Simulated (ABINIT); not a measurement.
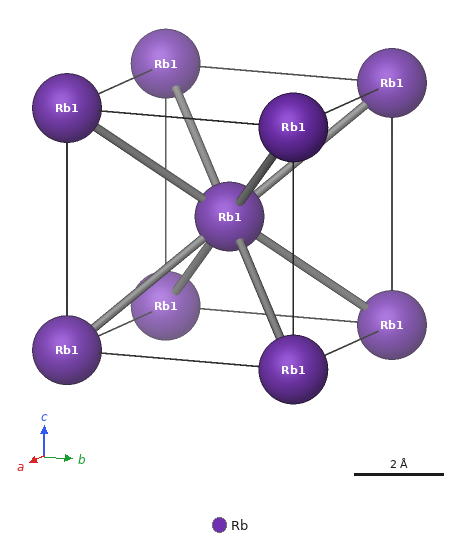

*The starting structure (ball-and-stick view of the cell 2 times as large as that of the calculation, set on its symmetry axes, seen slightly off an axis; atoms are numbered from 1 in the order of the input). An atom can appear more than once, as a periodic image.*

## Run report: Rb, geometry relaxation (part 1 of 2)

Rb (Im-3m, 1 atom in the cell), computed with Kohn-Sham DFT of a periodic cell, PBEsol, PseudoDojo NC SR PBEsol v0.4.1 standard, no spin polarisation (ABINIT 10.8.3).

The structure derives from an entry of the Crystallography Open Database.

## The input
```
# Pseudopotentials
pp_dirpath "./"
pseudos "Rb.upf"

# Structure
acell 3*1.0
rprim
    -5.2959574643     5.2959574643     5.2959574643
     5.2959574643    -5.2959574643     5.2959574643
     5.2959574643     5.2959574643    -5.2959574643
ntypat 1
znucl 37
natom 1
typat 1
chkprim 0
chksymtnons 0
tolsym 1.0e-6
xred
            0.0            0.0            0.0

# Plane-wave basis
ecut 23.0
ecutsm 0.5

# k points
kptopt 1
ngkpt 5 5 5
nshiftk 1
shiftk 0.0 0.0 0.0

# Exchange and correlation
ixc -116133

# Bands and occupations
nband 9
occopt 3
tsmear 0.05 eV

# SCF cycle
nstep 80
tolvrs 1.0e-12

# Output
iomode 3
prteig 0
prtebands 0
prtwf 0
prtden 0

# Relaxation
ionmov 2
optcell 2
ntime 50
tolmxf 2.0e-5
dilatmx 1.08
```

Launch command:
```bash
abinit run.abi > log 2>&1
```

## The program's output
```
.Version 10.8.3 of ABINIT
 Symmetries : space group Im -3 m (#229); Bravais cI (body-center cubic)
================================================================================
 Values of the parameters that define the memory need of the present run
     intxc =       0    ionmov =       2      iscf =       7    lmnmax =       6
     lnmax =       6     mgfft =      45  mpssoang =       3    mqgrid =    3001
     natom =       1  nloc_mem =       1    nspden =       1   nspinor =       1
    nsppol =       1      nsym =      48    n1xccc =    2501    ntypat =       1
    occopt =       3   xclevel =       2
       mpw =        3964          nfft =       91125          nkpt =          10
================================================================================
================================================================================

--------------------------------------------------------------------------------
------------- Echo of variables that govern the present computation ------------
--------------------------------------------------------------------------------
 -outvars: echo values of preprocessed input variables --------
            acell      1.0000000000E+00  1.0000000000E+00  1.0000000000E+00 Bohr
              amu      8.54678000E+01
          chkprim           0
      chksymtnons           0
          dilatmx      1.08000000E+00
             ecut      2.30000000E+01 Hartree
           ecutsm      5.00000000E-01 Hartree
           ionmov           2
              ixc     -116133
         kptrlatt        5    0    0      0    5    0      0    0    5
          kptrlen      4.58643370E+01
            natom           1
            nband           9
            ngfft          45      45      45
             nkpt          10
            nstep          80
             nsym          48
            ntime          50
           ntypat           1
           occopt           3
          optcell           2
           prtden           0
        prtebands           0
           prteig           0
            prtwf           0
            rprim     -5.2959574643E+00  5.2959574643E+00  5.2959574643E+00
                       5.2959574643E+00 -5.2959574643E+00  5.2959574643E+00
                       5.2959574643E+00  5.2959574643E+00 -5.2959574643E+00
          spgroup         229
           tolmxf      2.00000000E-05
           tolsym      1.00000000E-06
           tolvrs      1.00000000E-12
           tsmear      1.83746611E-03 Hartree
            typat      1
            znucl       37.00000

================================================================================

 chkinp: Checking input parameters for consistency.

================================================================================
== DATASET  1 ==================================================================

--- !DatasetInfo
iteration_state: {dtset: 1, }
dimensions: {natom: 1, nkpt: 10, mband: 9, nsppol: 1, nspinor: 1, nspden: 1, mpw: 3964, }
cutoff_energies: {ecut:  23.0, pawecutdg:  -1.0, }
electrons: {nelect:   9.00000000E+00, charge:   0.00000000E+00, occopt:   3.00000000E+00, tsmear:   1.83746611E-03, }
meta: {optdriver: 0, ionmov: 2, optcell: 2, iscf: 7, paral_kgb: 0, }
...

 Real(R)+Recip(G) space primitive vectors, cartesian coordinates (Bohr,Bohr^-1):
 R(1)= -5.2959575  5.2959575  5.2959575  G(1)=  0.0000000  0.0944116  0.0944116
 R(2)=  5.2959575 -5.2959575  5.2959575  G(2)=  0.0944116  0.0000000  0.0944116
 R(3)=  5.2959575  5.2959575 -5.2959575  G(3)=  0.0944116  0.0944116  0.0000000
 Unit cell volume ucvol=  5.9414638E+02 bohr^3
 Angles (23,13,12)=  1.09471221E+02  1.09471221E+02  1.09471221E+02 degrees

 getcut: wavevector=  0.0000  0.0000  0.0000  ngfft=  45  45  45
         ecut(hartree)=     26.827   => boxcut(ratio)=   2.05835

--- Pseudopotential description ------------------------------------------------
- pspini: atom type   1  psp file is ./Rb.upf
  37.00000   9.00000  180301                  znucl, zion, pspdat
12 -116133 2 -1 2280                          pspcod,pspxc,lmax,lloc,mmax
     nproj     2     2     2

   3.10356095E+02                                ecore*ucvol(ha*bohr**3)
--------------------------------------------------------------------------------

================================================================================

=== [ionmov= 2] Broyden-Fletcher-Goldfarb-Shanno method (forces)
================================================================================

--- Iteration: ( 1/50) Internal Cycle: (1/1)
--------------------------------------------------------------------------------

---SELF-CONSISTENT-FIELD CONVERGENCE--------------------------------------------

--- !BeginCycle
iteration_state: {dtset: 1, itime: 1, icycle: 1, }
solver: {iscf: 7, nstep: 80, nline: 4, wfoptalg: 0, }
tolerances: {tolvrs: 1.00E-12, }
...

     iter   Etot(hartree)      deltaE(h)  residm     vres2
 ETOT  1  -27.038774416355    -2.704E+01 1.787E-02 9.758E-01
 ETOT  2  -27.044513211671    -5.739E-03 2.948E-04 1.623E-01
 ETOT  3  -27.044533253083    -2.004E-05 1.042E-03 1.856E-03
 ETOT  4  -27.044533530891    -2.778E-07 3.868E-04 1.010E-04
 ETOT  5  -27.044533535987    -5.096E-09 6.948E-04 4.270E-06
 ETOT  6  -27.044533536199    -2.114E-10 5.690E-05 6.282E-08
 ETOT  7  -27.044533536200    -1.645E-12 3.276E-05 1.762E-09
 ETOT  8  -27.044533536202    -1.108E-12 3.039E-05 1.706E-10
 ETOT  9  -27.044533536202     3.553E-15 1.722E-05 2.672E-12
 ETOT 10  -27.044533536201     2.061E-13 1.533E-05 6.589E-15

 At SCF step   10       vres2   =  6.59E-15 < tolvrs=  1.00E-12 =>converged.

 Cartesian components of stress tensor (hartree/bohr^3)
  sigma(1 1)=  2.42134792E-06  sigma(3 2)=  0.00000000E+00
  sigma(2 2)=  2.42134792E-06  sigma(3 1)=  0.00000000E+00
  sigma(3 3)=  2.42134792E-06  sigma(2 1)=  0.00000000E+00

--- !ResultsGS
iteration_state: {dtset: 1, itime: 1, icycle: 1, }
comment   : Summary of ground state results
lattice_vectors:
- [ -5.2959575,   5.2959575,   5.2959575, ]
- [  5.2959575,  -5.2959575,   5.2959575, ]
- [  5.2959575,   5.2959575,  -5.2959575, ]
lattice_lengths: [   9.17287,    9.17287,    9.17287, ]
lattice_angles: [109.471, 109.471, 109.471, ] # degrees, (23, 13, 12)
lattice_volume:   5.9414638E+02
convergence: {deltae:  2.061E-13, res2:  6.589E-15, residm:  1.533E-05, diffor: null, }
etotal    :  -2.70445335E+01
entropy   :   0.00000000E+00
fermie    :   1.89061873E-02
cartesian_stress_tensor: # hartree/bohr^3
- [  2.42134792E-06,   0.00000000E+00,   0.00000000E+00, ]
- [  0.00000000E+00,   2.42134792E-06,   0.00000000E+00, ]
- [  0.00000000E+00,   0.00000000E+00,   2.42134792E-06, ]
pressure_GPa:  -7.1239E-02
xred      :
- [  0.0000E+00,   0.0000E+00,   0.0000E+00, Rb]
cartesian_forces: # hartree/bohr
- [ -0.00000000E+00,  -0.00000000E+00,  -0.00000000E+00, ]
force_length_stats: {min:   0.00000000E+00, max:   0.00000000E+00, mean:   0.00000000E+00, }
...

 Integrated electronic density in atomic spheres:
 ------------------------------------------------
 Atom  Sphere_radius  Integrated_density
    1        2.00000          5.96908601

---OUTPUT-----------------------------------------------------------------------

 Cartesian coordinates (xcart) [bohr]
  0.00000000000000E+00  0.00000000000000E+00  0.00000000000000E+00
 Reduced coordinates (xred)
  0.00000000000000E+00  0.00000000000000E+00  0.00000000000000E+00
 Cartesian forces (fcart) [Ha/bohr]; max,rms= 0.00000E+00 0.00000E+00 (free atoms)
 -0.00000000000000E+00 -0.00000000000000E+00 -0.00000000000000E+00
 Gradient of E wrt nuclear positions in reduced coordinates (gred)
  0.00000000000000E+00  0.00000000000000E+00 -0.00000000000000E+00
 Scale of Primitive Cell (acell) [bohr]
  1.00000000000000E+00  1.00000000000000E+00  1.00000000000000E+00
 Real space primitive translations (rprimd) [bohr]
 -5.29595746430000E+00  5.29595746430000E+00  5.29595746430000E+00
  5.29595746430000E+00 -5.29595746430000E+00  5.29595746430000E+00
  5.29595746430000E+00  5.29595746430000E+00 -5.29595746430000E+00
 Unitary Cell Volume (ucvol) [Bohr^3]=  5.94146381159225E+02
 Angles (23,13,12)= [degrees]
  1.09471220634491E+02  1.09471220634491E+02  1.09471220634491E+02
 Lengths [Bohr]
  9.17286740289124E+00  9.17286740289124E+00  9.17286740289124E+00
 Stress tensor in cartesian coordinates (strten) [Ha/bohr^3]
  2.42134792424709E-06  0.00000000000000E+00  0.00000000000000E+00
  0.00000000000000E+00  2.42134792424742E-06  0.00000000000000E+00
  0.00000000000000E+00  0.00000000000000E+00  2.42134792424709E-06
 Total energy (etotal) [Ha]= -2.70445335362014E+01

--- Iteration: ( 2/50) Internal Cycle: (1/1)
--------------------------------------------------------------------------------

---SELF-CONSISTENT-FIELD CONVERGENCE--------------------------------------------

--- !BeginCycle
iteration_state: {dtset: 1, itime: 2, icycle: 1, }
solver: {iscf: 7, nstep: 80, nline: 4, wfoptalg: 0, }
tolerances: {tolvrs: 1.00E-12, }
...

     iter   Etot(hartree)      deltaE(h)  residm     vres2
 ETOT  1  -27.044533757799    -2.704E+01 7.922E-06 1.247E-03
 ETOT  2  -27.044533844872    -8.707E-08 3.762E-06 1.131E-04
 ETOT  3  -27.044533847784    -2.911E-09 2.061E-06 1.525E-05
 ETOT  4  -27.044533848366    -5.822E-10 1.748E-06 3.310E-07
 ETOT  5  -27.044533848375    -9.461E-12 9.974E-07 3.974E-09
 ETOT  6  -27.044533848376    -4.547E-13 8.274E-07 1.113E-10
 ETOT  7  -27.044533848376     1.705E-13 4.742E-07 2.656E-13

 At SCF step    7       vres2   =  2.66E-13 < tolvrs=  1.00E-12 =>converged.

 Cartesian components of stress tensor (hartree/bohr^3)
  sigma(1 1)=  2.40165657E-06  sigma(3 2)=  0.00000000E+00
  sigma(2 2)=  2.40165657E-06  sigma(3 1)=  0.00000000E+00
  sigma(3 3)=  2.40165657E-06  sigma(2 1)=  0.00000000E+00
```
